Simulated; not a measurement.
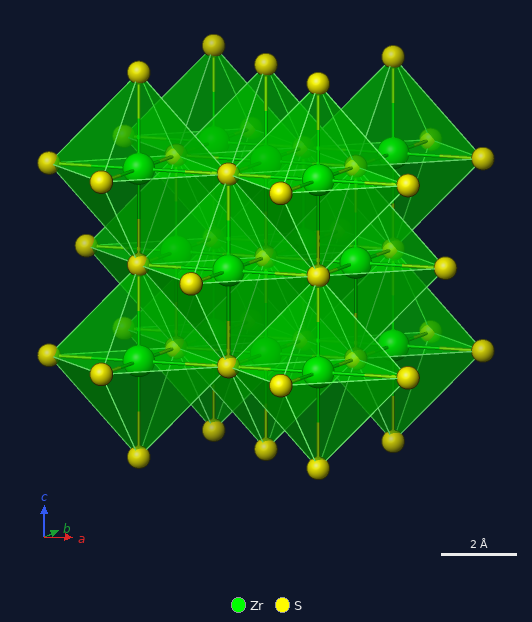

**Figure 1.** The input geometry (polyhedral view of the cell 4 times as large as that of the calculation, set on its symmetry axes, seen slightly off an axis; polyhedra are completed across the faces of the cell).

## Run report: ZrS, single-point calculation

The run: single-point calculation of ZrS (2 atoms in the cell). Method and program: DFT, PBE, plane waves, PAW, no spin polarisation.

The structure derives from an entry of the Crystallography Open Database.

Input file:
```yaml
crystal:
  lattice:
    - [0.0, 2.617667597, 2.617667597]
    - [2.617667597, 0.0, 2.617667597]
    - [2.617667597, 2.617667597, 0.0]
  atoms:
    - { symbol: Zr, position: [0.0, 0.0, 0.0] }
    - { symbol: S, position: [0.5, 0.5, 0.5] }
basis:
  ecutwfc: 420
kpoints:
  mp_grid: { grid: [6, 6, 6] }
  band_path:
    path:
      - [[0.0, 0.0, 0.0], [0.5, 0.0, 0.5], [0.625, 0.25, 0.625]]
      - [[0.375, 0.375, 0.75], [0.0, 0.0, 0.0], [0.5, 0.5, 0.5], [0.5, 0.25, 0.75], [0.5, 0.0, 0.5]]
    npoints: 14
hamiltonian:
  xc: pbe
scf:
  occupations: { method: fermi_dirac, width: 0.15 }
  n_extra_bands: 6
output:
  forces: true
  stress: true
  eigenvalues: true
  populations: true
  dos: { projected: true, de: 0.02, nscf_kmesh: { grid: [9, 9, 9] } }
  bader: true
  write_density: true
  write_potential: true
  elf: true
  volumetric_format: npy
```

Run as:
```bash
dft run input.yaml --threads 1 --pin off --max-ram 2560MiB --backend cpu --events-out ev --progress --plain --runs-dir out
```

Output:
```
scf.n_extra_bands = 6 over 9 filled bands (N_el = 18.0): the run solves 15 bands
Engine: dft, x86_64-unknown-linux-gnu
Pseudopotentials: kind: paw
Pseudopotential: Zr, paw, valence charge 12, recommended cutoff 420 eV (normal), Zr.paw
Pseudopotential: S, paw, valence charge 6, recommended cutoff 420 eV (normal), S.paw
Functional definition: PBE
  parameter kappa = 0.804
  parameter beta = 0.06672455060314922
  exchange = pbe_x(kappa = kappa, mu = beta*pi^2/3)
  correlation = pbe_c(beta = beta)
Crystal: 2 atoms, lattice volume = 35.873 Å³
Basis set: ecut = 420 eV, 725 PW (Γ), exchange–correlation on 50×50×50 points (8 copies of the dense FFT grid, shifted against one another)
Bands: 15, of which v1, the nominal top of the filled ones, is band 9 counted from 1 (8 counted from 0)
Symmetry: 48 space group operations
Space group: Fm-3m (ITA 225), of the structure as read, at distance tolerance 3.3e-5 Å
k-points: 16 of 216
Non-local potential: Zr, projectors of the file, l = 0: 3, l = 1: 2, l = 2: 2, l = 3: 2
Non-local potential: S, projectors of the file, l = 0: 2, l = 1: 2, l = 2: 2
PAW form: soft (Blöchl's): semilocal exchange-correlation on the pseudo side does not see the compensation charge
PAW one-centre angular grid: Zr, 590 points (default); XC on 64 Gauss nodes
PAW one-centre angular grid: S, 110 points (default); XC on 64 Gauss nodes
Initial density: superposition of atomic densities (neutral atoms: chi_scale 0, normalization atom), corrected by the library's trained network
Initial wavefunctions: pseudopotential atomic-orbital guess
Functional: x = pbe(κ = 0.804, μ = 0.2195149727645171), c = pbe(β = 0.06672455060314922)
SCF iter   1: F=—  HF=-5088.705008 eV  |F-HF|=—  |Δ(HF+E_count)|=         —  Δρ=1.92e-3  dr2=9.41e-4  ethr=1.77e-3  ⟨swp⟩=5.1  Hψ=1289  notcnv=0
preconditioner: auto → Kerker (q_TF=auto, 2.432 Å⁻¹)  [metal: Δε(μ)=0.304 eV  Ē_g=10.196 eV  σ=0.150 eV  W_gap=0.42  n_scr=14 (ndim 8)  ℏωp=19.6 eV  f_vac=0.000  D(μ)=1.51/eV (n_scr^D=14)]
SCF iter   2: F=—  HF=-5088.702665 eV  |F-HF|=—  |Δ(HF+E_count)|=   2.34e-3  Δρ=1.05e-3  dr2=3.07e-4  ethr=5.23e-6  ⟨swp⟩=2.4  Hψ=464  notcnv=0
SCF iter   3: F=—  HF=-5088.702758 eV  |F-HF|=—  |Δ(HF+E_count)|=   9.35e-5  Δρ=2.88e-4  dr2=2.16e-5  ethr=1.71e-6  ⟨swp⟩=2.8  Hψ=378  notcnv=0
SCF iter   4: F=—  HF=-5088.702795 eV  |F-HF|=—  |Δ(HF+E_count)|=   3.62e-5  Δρ=8.85e-5  dr2=1.98e-6  ethr=1.20e-7  ⟨swp⟩=1.6  Hψ=258  notcnv=0
iter 5 did not close the SCF: its close was put off for the readings that it lacked (scf_convergence_deferred on its scf_iter line)
SCF iter   5: F=-5088.702795 eV  HF=-5088.702795 eV  |F-HF|=2.90e-8  |Δ(HF+E_count)|=   6.47e-7  Δρ=1.59e-5  dr2=6.98e-8  ethr=1.10e-8  ⟨swp⟩=2.0  Hψ=387  notcnv=0
SCF iter   6: F=-5088.702795 eV  HF=-5088.702795 eV  |F-HF|=4.17e-10  |Δ(HF+E_count)|=   3.87e-8  Δρ=3.37e-6  dr2=2.80e-9  ethr=3.88e-10  ⟨swp⟩=5.2  Hψ=1347  notcnv=0
SCF 1 converged in 6 iterations: F = -5088.702795 eV  dr2 = 2.80e-9
  greatest PAW one-centre occupation: 0.996 electrons in one spin orbital (limit 2), on the Zr atom at site 0 (counted from 0), in its partial waves of l = 0
```

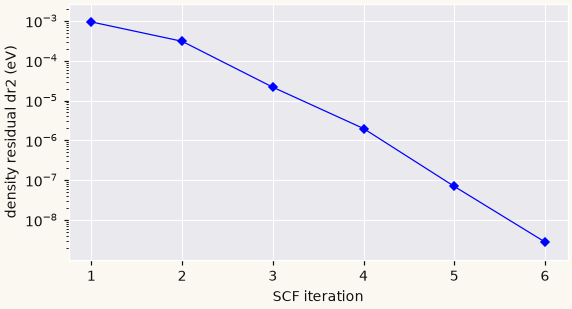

**Figure 2.** Convergence of the self-consistent field: density residual dr2 against the SCF iteration. The residual falls at every step.

```
NSCF: frozen V_eff on 86 k-points
NSCF: frozen V_eff on 35 k-points
SCF converged after 6 iterations
Free energy (F): -5088.702795 eV
Harris-Foulkes:  -5088.702795 eV  (|F-HF|=4.17e-10)
Internal energy: -5088.589220 eV  (E = F + TS)
E sigma→0 (E₀):  -5088.646008 eV
Entropy (-TS):   -0.113575 eV (-56.788 meV/atom)
Fermi energy:    14.775191 eV
--- Per-component energies (eV) ---
  E_band       = -70.084954
  E_kinetic    = 444.941306
  E_local      = -694.226095  (includes V_loc(G=0)·N_el)
  E_nonlocal   = 107.768247
  E_hartree    = 219.162436
  E_xc         = -261.056983
  E_vxc        = -281.606904  (∫ρ·V_xc dr)
  E_paw        = -3554.425639  (= ΣΔE_a)
  E_vpaw       = -85.285364  (= ΣTr[D̂ρ^β])
  E_aug_tail   = 0.000027  (compensation charges beyond the density's cutoff)
  E_ewald      = -1350.752518
  E_smearing   = -0.113575  (= −TS)
  E_closure    = 0.000000  (closes the sum)
  Σ components = -5088.702795   (vs F -5088.702795, Δ=0.00e0)
--- Forces (eV/Å), atoms counted from 1 ---
  atom   1  Zr    -0.00000000     0.00000000    -0.00000000
  atom   2  S      0.00000000    -0.00000000    -0.00000000
  max |Σ_I F_I| component: 2.96e-30 eV/Å
--- Stress (GPa, compression-positive) ---
       -0.000402      -0.000000      -0.000000
       -0.000000      -0.000402       0.000000
       -0.000000      -0.000000      -0.000402
  P = ⅓ Tr σ = -0.0004 GPa (-0.004 kbar)
--- Band table (eV; the first three rows and the last of 16) ---
  k-point 0: bands = ["-35.2381", "-13.2062", "-13.2062", "-13.2062", "-1.1510", "11.1976", "11.1976", "11.1976", "13.3845", "13.3845", "13.3845", "14.0628", "14.0628", "16.6764", "21.9458"]
  k-point 1: bands = ["-35.2314", "-13.2983", "-13.2140", "-13.2140", "-0.8108", "9.6223", "10.2066", "10.2066", "13.8969", "13.9220", "13.9220", "15.5947", "15.5947", "18.0400", "22.8252"]
  k-point 2: bands = ["-35.2179", "-13.4755", "-13.2296", "-13.2296", "-0.0417", "7.5825", "9.1303", "9.1303", "14.8180", "15.2064", "15.2064", "18.2835", "18.2835", "18.8059", "22.6793"]
  k-point 15: bands = ["-35.2027", "-13.4420", "-13.3586", "-13.3293", "-0.0745", "8.5897", "8.9462", "9.1907", "13.3345", "16.0833", "16.2667", "17.1339", "17.3285", "20.3063", "22.4678"]
--- Löwdin populations: 2 sites ---
  site symbol       q [e]
     0     Zr     11.7080
     1      S      6.1445
  spilling = 0.008195 (of n_electrons = 18.000000)
--- Bader charges: 2 sites ---
  site symbol  charge [e]  shift [e]
     0     Zr      1.5899     0.0011
     1      S     -1.5899     0.0011
  estimated error of the sums over rays = 5.7e-4 e
```

File bader_charges.tsv:
```
# site	symbol	x_ang	y_ang	z_ang	partial_charge_e	electrons	volume_ang3	relative_density_drop	shared_charge_e	partial_wave_shift_e
# quadrature_error_electrons = 5.7e-4
0	Zr	0.0000	0.0000	0.0000	1.58995	38.41005	14.32	-	1.58995	0.00115
1	S	2.6177	2.6177	2.6177	-1.58995	17.58995	21.56	-	-1.58995	0.00115
```

Results in brief:

- outcome: converged
- space group (tolerance 0.01 Å): Fm-3m (225)
- electrons treated: 18
- free energy: −5088.7028 eV
- Fermi energy: 14.775 eV
- gap on the k-point mesh: none (metallic)
- pressure: 0.00 GPa
- largest force (length of the vector): under 0.001 eV/Å
- hardware: 1 thread of AMD EPYC (Zen 3), 128 GiB of memory available, shared host
- wall time: 15 s
- peak memory: 0.44 GiB

These settings are looser than, or depart from, a standard set-up, so the numbers are not reference values for this system. Results for this metal are sensitive to the k-point mesh.
